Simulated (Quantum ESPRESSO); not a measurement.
# Which band structure is which?

LiF, NaF and KF in one structure type (Fm3̄m), each computed with PBE in Quantum ESPRESSO. They differ in one element alone, Li, Na and K, which stand in one column of the periodic table. Each panel has its zero at its own valence-band top.

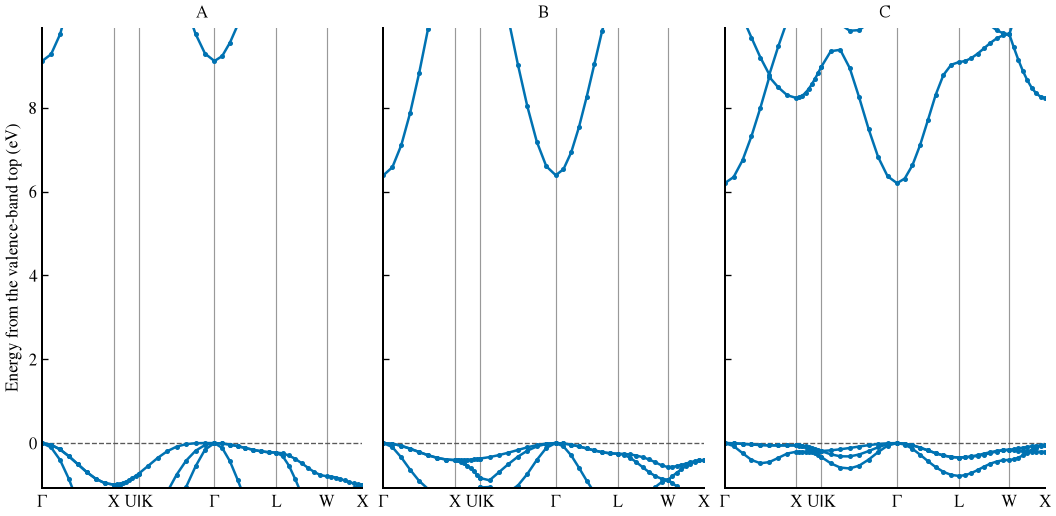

**Which panel shows which compound? The gap falls down the column in these runs.**

A is LiF, B is NaF and C is KF.

| compound | a (Å) | gap on the path (eV) | kind | valence top | conduction bottom |
| --- | --- | --- | --- | --- | --- |
| LiF | 4.03 | 9.11 | nearly direct | between Γ and K (about 13 % of the way from Γ) | Γ |
| NaF | 4.62 | 6.39 | direct | Γ | Γ |
| KF | 5.34 | 6.20 | direct | Γ | Γ |

LiF is nearly direct, NaF is direct and KF is direct.

Measured cost of this study's runs, whether or not they are used above (Quantum ESPRESSO's pw.x, PBE, 2 atoms), on shared hosts:

| run | formula | k-mesh | cutoff | hardware | wall time |
| --- | --- | --- | --- | --- | --- |
| SCF | LiF | 8×8×8 | 72 Ry | 4 MPI ranks of Arm Neoverse V1 | 2.1 s |
| bands at fixed density | LiF | – | 72 Ry | 4 MPI ranks of Arm Neoverse V1 | 1.4 s |
| SCF | NaF | 8×8×8 | 76 Ry | 4 MPI ranks of Arm Neoverse V2 | 3 s |
| bands at fixed density | NaF | – | 76 Ry | 4 MPI ranks of Arm Neoverse V2 | 1.8 s |
| SCF | KF | 6×6×6 | 72 Ry | 4 MPI ranks of Arm Neoverse V2 | 3 s |
| bands at fixed density | KF | – | 72 Ry | 4 MPI ranks of Arm Neoverse V2 | 3.2 s |

Each time is that of one step. Some steps read the files of earlier runs, which need not all be listed here.

[This study's Quantum ESPRESSO runs used version 7.5.]
